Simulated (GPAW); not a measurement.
# A GW chain in GPAW: SrMg2Sb2 (P-3m1)

How does a plane-wave GW calculation on SrMg2Sb2 (P-3m1) run from the first input to the gap?

Main program and level: GPAW 26.7.0; LDA and many-body steps on it, plane waves.

### 1. Starting point

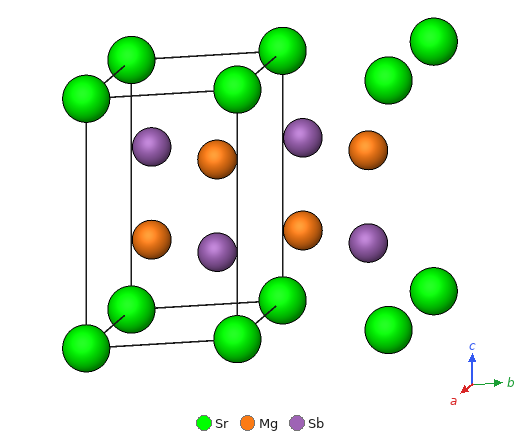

Start, viewed slightly off an axis; strontium green, magnesium orange, antimony purple. 1×2×1 cells are drawn. Some periodic images of atoms are drawn too.

The cell and positions come from the Crystallography Open Database and are kept as given unless a step says otherwise. Spin-orbit coupling is left out unless a step names it.

### 2. Ground state

This step: GPAW 26.7.0; DFT, LDA, plane waves, PAW.

The ground-state density comes first.

run.py

```python
import json
import numpy as np
from gpaw.mpi import world
from ase import Atoms
from gpaw import GPAW, PW, FermiDirac

atoms = Atoms(['Sr', 'Mg', 'Mg', 'Sb', 'Sb'],
    cell=[[4.7000000000, 0.0000000000, 0.0000000000],
      [-2.3500000000, 4.0703193978, 0.0000000000],
      [0.0000000000, 0.0000000000, 7.8300000000]],
    scaled_positions=[[0.0000000000, 0.0000000000, 0.0000000000],
      [0.3333333333, 0.6666666667, 0.6286000000],
      [0.6666666667, 0.3333333333, 0.3714000000],
      [0.3333333333, 0.6666666667, 0.2571000000],
      [0.6666666667, 0.3333333333, 0.7429000000]],
    pbc=(True, True, True))
calc = GPAW(mode=PW(450),
    xc='LDA',
    kpts={'size': (6, 6, 4), 'gamma': True},
    occupations=FermiDirac(0.001),
    nbands=-8,
    convergence={'density': 1e-6, 'bands': -3},
    maxiter=100,
    txt='gs.txt')
atoms.calc = calc
res = {'energy': atoms.get_potential_energy()}
kpts = calc.get_ibz_k_points()
res['kpts'] = kpts
res['eigenvalues'] = [calc.get_eigenvalues(kpt=k) for k in range(len(kpts))]
res['n_electrons'] = calc.get_number_of_electrons()
calc.write('gs.gpw')

if world.rank == 0:
    with open('result.json', 'w') as f:
        json.dump(res, f, default=lambda x: x.tolist())
```

Started as:

```
$ mpirun -n 4 gpaw python run.py
```

Numbers of over 12 decimals in the logs are rounded to 6 here.

Log:

```text
__  _  _
 | _ |_)|_||  |
 |__||  | ||/\| - 26.7.0

Input parameters:
  mode=PW(ecut=450.000000),
  convergence={'density': 1e-06, 'bands': -3},
  kpts=MonkhorstPack(size=(6, 6, 4), gamma=True),
  maxiter=100,
  nbands=-8,
  occupations=Occupations(name='fermi-dirac', width=0.001, fixmagmom=False),
  xc=XC(name='LDA')
  [... matrices ...]
Diagonalizing LCAO Hamiltonian
Converting LCAO to pw mode

              Sb
         Mg

         Sb   Mg

       Sr

Atoms  # Å, Bohr magnetons
|   | symbol |         x |        y |        z |    initial magnetic moments |
| 0 |     Sr |  0.000000 | 0.000000 | 0.000000 | ( 0.0000,  0.0000,  0.0000) |
| 1 |     Mg | -0.000000 | 2.713546 | 4.921938 | ( 0.0000,  0.0000,  0.0000) |
| 2 |     Mg |  2.350000 | 1.356773 | 2.908062 | ( 0.0000,  0.0000,  0.0000) |
| 3 |     Sb | -0.000000 | 2.713546 | 2.013093 | ( 0.0000,  0.0000,  0.0000) |
| 4 |     Sb |  2.350000 | 1.356773 | 5.816907 | ( 0.0000,  0.0000,  0.0000) |

Unit cell  # Å
| periodic |         x |        y |        z |  lengths |     angles |
|      yes |  4.700000 | 0.000000 | 0.000000 | 4.700000 |  90.000000 |
|      yes | -2.350000 | 4.070319 | 0.000000 | 4.700000 |  90.000000 |
|      yes |  0.000000 | 0.000000 | 7.830000 | 7.830000 | 120.000000 |

Number of symmetries: 12
Symmetry operations  # r_c * U_cc + t_c -> r_c
|    | kind |            matrix            |
|  0 |  σ   |  1, 1, 0,  0,-1, 0,  0, 0, 1 |
|  1 |  S6  |  1, 1, 0, -1, 0, 0,  0, 0,-1 |
|  2 |  E   |  1, 0, 0,  0, 1, 0,  0, 0, 1 |
|  3 |  C2  |  1, 0, 0, -1,-1, 0,  0, 0,-1 |
|  4 |  C2  |  0, 1, 0,  1, 0, 0,  0, 0,-1 |
|  5 |  C3  |  0, 1, 0, -1,-1, 0,  0, 0, 1 |
|  6 |  S6  |  0,-1, 0,  1, 1, 0,  0, 0,-1 |
|  7 |  σ   |  0,-1, 0, -1, 0, 0,  0, 0, 1 |
|  8 |  σ   | -1, 0, 0,  1, 1, 0,  0, 0, 1 |
|  9 |  i   | -1, 0, 0,  0,-1, 0,  0, 0,-1 |
| 10 |  C3  | -1,-1, 0,  1, 0, 0,  0, 0, 1 |
| 11 |  C2  | -1,-1, 0,  0, 1, 0,  0, 0,-1 |

BZ-sampling:
  Number of BZ points: 144
  Number of IBZ points: 24

  Monkhorst-Pack size: [6, 6, 4]
  Monkhorst-Pack shift: [0.083333, 0.083333, 0.125]

K-points  # in reciprocal-cell coordinates
|     |                                coordinates |     weight |
|   0 | (  0.00000000,   0.00000000,   0.00000000) | 0.00694444 |
|   1 | (  0.00000000,   0.00000000,   0.25000000) | 0.01388889 |
|   2 | (  0.00000000,   0.00000000,   0.50000000) | 0.00694444 |
|   3 | (  0.16666667,   0.00000000,  -0.25000000) | 0.04166667 |
|   4 | (  0.16666667,   0.00000000,   0.00000000) | 0.04166667 |
|   5 | (  0.16666667,   0.00000000,   0.25000000) | 0.04166667 |
|   6 | (  0.16666667,   0.00000000,   0.50000000) | 0.04166667 |
|   7 | (  0.33333333,  -0.16666667,   0.00000000) | 0.04166667 |
|   8 | (  0.33333333,  -0.16666667,   0.25000000) | 0.08333333 |
|   9 | (  0.33333333,  -0.16666667,   0.50000000) | 0.04166667 |
| ... |                                            |            |
|  23 | (  0.50000000,   0.50000000,   0.50000000) | 0.02083333 |

Plane wave coefficients: 3264
Cutoff: 450.000000 eV

Spin-components: 1 (collinear spins)
Bands:           38
Projectors:      27
Spin-degeneracy: 2
Datatype:        complex128

  Storage: CPU
  Wave functions: 47_234_304 bytes (11_808_576 per core)
  Projectors: 37_290_240 bytes (9_322_560 per core)
  [... matrices ...]
Parallelization:
  kpt:    4
  domain: 1
  band:   1

Density:
  Valence electrons: 60.0
  Components: 1
  Grid points: [24 24 40]
  Charge: 0.0  # |e|

Potential:
  Grid points: [24 24 40]

species:
  Sr:
    name:    Strontium
    Z:       38.0
    valence: 10
    core:    28
    charge:  0.0  # [|e|]
    compensation charges:
      type: gauss
      rc: 0.40  # [Å]
      lmax: 2
    cutoffs:
      filter: 2.39  # [Å]
      core: 1.85  # [Å]
    projectors
    | kind |    occ | energy [eV] | rcut [Å] |
    |   4s |  2.000 |     -40.901 |    1.291 |
    |   5s |  2.000 |      -3.641 |    1.291 |
    |   4p |  6.000 |     -22.864 |    1.291 |
    |    p |        |       4.348 |    1.291 |
    |    d |        |       0.000 |    1.254 |

    Using partial waves for Sr as LCAO basis

  Mg:
    name:    Magnesium
    Z:       12.0
    valence: 10
    core:    2
    charge:  0.0  # [|e|]
    compensation charges:
      type: gauss
      rc: 0.33  # [Å]
      lmax: 2
    cutoffs:
      filter: 1.86  # [Å]
      core: 0.54  # [Å]
    projectors
    | kind |    occ | energy [eV] | rcut [Å] |
    |   2s |  2.000 |     -79.291 |    1.090 |
    |   3s |  2.000 |      -4.782 |    1.090 |
    |   2p |  6.000 |     -46.725 |    1.085 |
    |   3p |  0.000 |      -1.374 |    1.085 |
    |    d |        |       0.000 |    1.037 |

    Using partial waves for Mg as LCAO basis

  Sb:
    name:    Antimony
    Z:       51.0
    valence: 15
    core:    36
    charge:  0.0  # [|e|]
    compensation charges:
      type: gauss
      rc: 0.36  # [Å]
      lmax: 2
    cutoffs:
      filter: 2.23  # [Å]
      core: 2.23  # [Å]
    projectors
    | kind |    occ | energy [eV] | rcut [Å] |
    |   5s |  2.000 |     -13.069 |    1.154 |
    |   5p |  3.000 |      -4.994 |    1.233 |
    |   4d | 10.000 |     -33.564 |    1.196 |
    |    s |        |      14.142 |    1.154 |
    |    p |        |      22.217 |    1.233 |
    |    d |        |      -6.353 |    1.196 |

    Using partial waves for Sb as LCAO basis

Reference energy: -449516.067709  # eV

eigensolver:
  PPCG
  Converge bands: -3
  niter=2

density mixing:
  MSR1-Mixer
  Pratt-step length: 0.05
  Maximum mixing coefficient: 0.75
  Old densities: 10
  SVD Regularization: 0.005
  Good broyden scale: 1.0
  Trust region scale: 1.0
  Backstep threshold: 4.0
  History deletion threshold: 6.0
  Fourier metric: weight=20.0, sigma=0.015

occupation numbers:
  Fermi-Dirac:
    width: 0.0010  # eV

poisson solver:
  ecut: 3600.000000  # eV

xc functional:
  name: None

Initialization done in: 1.515 s

convergence criteria:
- Maximum integral of absolute [dens]ity change: 1e-06 electrons / valence electron
- Maximum [total energy] change in last 3 cyles: 0.0005 eV / valence electron
- Maximum integral of absolute [eigenst]ate change: 4e-08 eV^2 / valence electron
maximum number of iterations: 100

SCF iterations
|iter     |     time |      energy | eigst |  dens |
|iter:   1|  |  -20.249304 | +1.25 |       |
|iter:   2|  |  -20.235337 | +0.51 | -1.31 |
|iter:   3|  |  -20.398144 | +0.03 | -1.35 |
|iter:   4|  |  -19.843067 | +0.18 | -1.54 |
|iter:   5|  |  -19.814766 | -0.61 | -1.89 |
|iter:   6|  |  -19.815452c| -1.11 | -2.33 |
|iter:   7|  |  -19.815500c| -1.36 | -3.02 |
|iter:   8|  |  -19.815504c| -1.57 | -3.80 |
|iter:   9|  |  -19.815504c| -1.80 | -4.43 |
|iter:  10|  |  -19.815504c| -1.97 | -5.10 |
|iter:  11|  |  -19.815504c| -1.79 | -5.68 |
|iter:  12|  |  -19.815504c| -1.91 | -6.47c|
|iter:  13|  |  -19.815504c| -2.03 | -6.88c|
|iter:  14|  |  -19.815504c| -2.31 | -7.51c|
|iter:  15|  |  -19.815504c| -2.56 | -8.08c|
|iter:  16|  |  -19.815504c| -2.73 | -8.55c|
|iter:  17|  |  -19.815504c| -2.95 | -9.34c|
|iter:  18|  |  -19.815504c| -3.11 | -9.71c|
|iter:  19|  |  -19.815504c| -3.35 |-10.23c|
|iter:  20|  |  -19.815504c| -3.55 |-10.57c|
|iter:  21|  |  -19.815504c| -3.71 |-11.23c|
|iter:  22|  |  -19.815504c| -3.84 |-11.58c|
|iter:  23|  |  -19.815504c| -3.97 |-12.31c|
|iter:  24|  |  -19.815504c| -4.09 |-12.69c|
|iter:  25|  |  -19.815504c| -4.21 |-13.28c|
|iter:  26|  |  -19.815504c| -4.31 |-13.47c|
|iter:  27|  |  -19.815504c| -4.42 |-13.74c|
|iter:  28|  |  -19.815504c| -4.52 |-13.91c|
[...]
|iter:  43|  |  -19.815504c| -5.56 |-15.42c|
|iter:  44|  |  -19.815504c| -5.81 |-15.33c|
|iter:  45|  |  -19.815504c| -5.72 |-15.37c|
|iter:  46|  |  -19.815504c| -6.39 |-15.36c|
|iter:  47|  |  -19.815504c| -6.95 |-15.67c|
|iter:  48|  |  -19.815504c| -7.89c|-15.39c|

Converged in 48 steps
SCF loop duration: 54.869 s (1.143 s/step)
Energy contributions relative to reference atoms: (reference = -449516.067709)
  [... matrices ...]
Energy contributions:
  Kinetic:          -4.021982
  Coulomb:           6.473853
  Zero:              0.142301
  External:          0.000000
  Xc:              -22.409676
  Entropy:          -0.000000
  Spinorbit:         0.000000
  ----------------------------
  Free energy:     -19.815504
  Extrapolated:    -19.815504

dipole moment: (-9.202718, -15.939575, -30.662674)  # |e|*Ang

Fermi level: 4.867
Eigenvalues  # (at kpt = [0.000, 0.000, 0.000])
| band index |      eig [eV] | occ [0-2] |
|          0 |       -71.060 |     2.000 |
|        ... |               |           |
|         22 |        -5.255 |     2.000 |
|         23 |        -4.329 |     2.000 |
|         24 |         0.411 |     2.000 |
|         25 |         3.261 |     2.000 |
|         26 |         3.261 |     2.000 |
|         27 |         4.233 |     2.000 |
|         28 |         4.234 |     2.000 |
|         29 |         4.234 |     2.000 |
|         30 |         5.769 |     0.000 |
|         31 |         5.822 |     0.000 |
|         32 |         6.658 |     0.000 |
|         33 |         7.124 |     0.000 |
|         34 |         7.124 |     0.000 |
|         35 |         7.583 |     0.000 |
|         36 |         8.201 |     0.000 |
|         37 |         8.201 |     0.000 |

Gap: 0.945 eV
Transition (v -> c):
  (s=0, k=0, n=29, [0.00, 0.00, 0.00]) -> (s=0, k=21, n=30, [0.50, 0.50, 0.00])
Direct/indirect transitions are different
Direct gap: 1.535 eV
Transition at: (s=0, k=0, n=29, [0.00, 0.00, 0.00])
# Writing to gs.gpw (mode='')
  [... matrices ...]
```

It took 58 s on 4 MPI ranks of Arm Neoverse V1, shared host; peak memory 0.83 GiB; 3.9 min of CPU time.

Numbers from this step:

```
total energy               : -19.82 eV
gap                        : 0.9446 eV
k of the valence top       : 0, 0, 0
k of the conduction bottom : 0.5, 0.5, 0
least direct gap           : 1.535 eV
```

The gap is indirect, with the least direct gap 0.59 eV higher.

### 3. Empty states on the mesh, 3×3×2 mesh, 96 bands

The sums over transitions need many empty states on a uniform mesh; this step solves for them.

run.py

```python
import json
import numpy as np
from gpaw.mpi import world
from gpaw import GPAW

calc = GPAW('gs.gpw').fixed_density(kpts={'size': (3, 3, 2), 'gamma': True},
    nbands=112,
    convergence={'bands': 96},
    txt='nscf.txt')
calc.write('full.gpw', mode='all')
res = {}
kpts = calc.get_ibz_k_points()
res['kpts'] = kpts
res['eigenvalues'] = [calc.get_eigenvalues(kpt=k) for k in range(len(kpts))]
res['n_electrons'] = calc.get_number_of_electrons()

if world.rank == 0:
    with open('result.json', 'w') as f:
        json.dump(res, f, default=lambda x: x.tolist())
```

Started as:

```
$ mpirun -n 4 gpaw python run.py
```

Log:

```text
Diagonalizing LCAO Hamiltonian
Converting LCAO to pw mode
convergence criteria:
- Maximum integral of absolute [eigenst]ate change: 4e-08 eV^2 / valence electron
maximum number of iterations: 100

SCF iterations
|iter     |     time |      energy | eigst |  dens |
|iter:   1|  |             | +3.55 |       |
|iter:   2|  |             | +2.30 |       |
|iter:   3|  |             | +1.36 |       |
[...]
|iter:  15|  |             | -6.44 |       |
|iter:  16|  |             | -7.04 |       |
|iter:  17|  |             | -7.56c|       |
SCF steps: 17
  __  _  _
 | _ |_)|_||  |
 |__||  | ||/\| - 26.7.0

Input parameters:
  mode=PW(ecut=450.000000),
  convergence={'bands': 96},
  gpts=array([24, 24, 40]),
  kpts=MonkhorstPack(size=(3, 3, 2), gamma=True),
  maxiter=100,
  nbands=112,
  occupations=Occupations(name='fermi-dirac', width=0.001, fixmagmom=False),
  parallel={},
  xc=XC(name='LDA')
# Writing to full.gpw (mode='all')
  [... matrices ...]

timing:  # [seconds]
  Total: 0.055  # ━━━━━━━━━━━━━━━━━━━━━━━━━━━━━━━━━━━━━━━━━━━━━━━━━━━━━━━━━━━
```

It took 23 s on 4 MPI ranks; peak memory 0.79 GiB.

Numbers from this step:

```
gap                                                           : 1.225 eV
k of the valence top                                          : 0, 0, 0
k of the conduction bottom                                    : 0.3333, 0, 0
least direct gap                                              : 1.535 eV
k points computed                                             : 6
lowest point of the top converged band, above the valence top : 27.36 eV
```

On this mesh the gap is 1.225 eV. The earlier step found 0.945 eV, so this mesh misses an edge.

(Continued in part 2 of 2.)

[Paths, hosts, dates, memory and timing lines, banners, echoed tables and standing remarks are left out of the program output.]

[Logs are printed without paths, hosts, clocks, repeated set-up lines and the standing remarks that a program may print on its own settings, such as how far it seeks lower states.]

[Runs of the session that timed out or met a known fault of the program may be left out.]

[Hosts, paths, dates, database ids (printed as entryN), source tags and the programs' standing remarks are cut or masked in the printed files.]
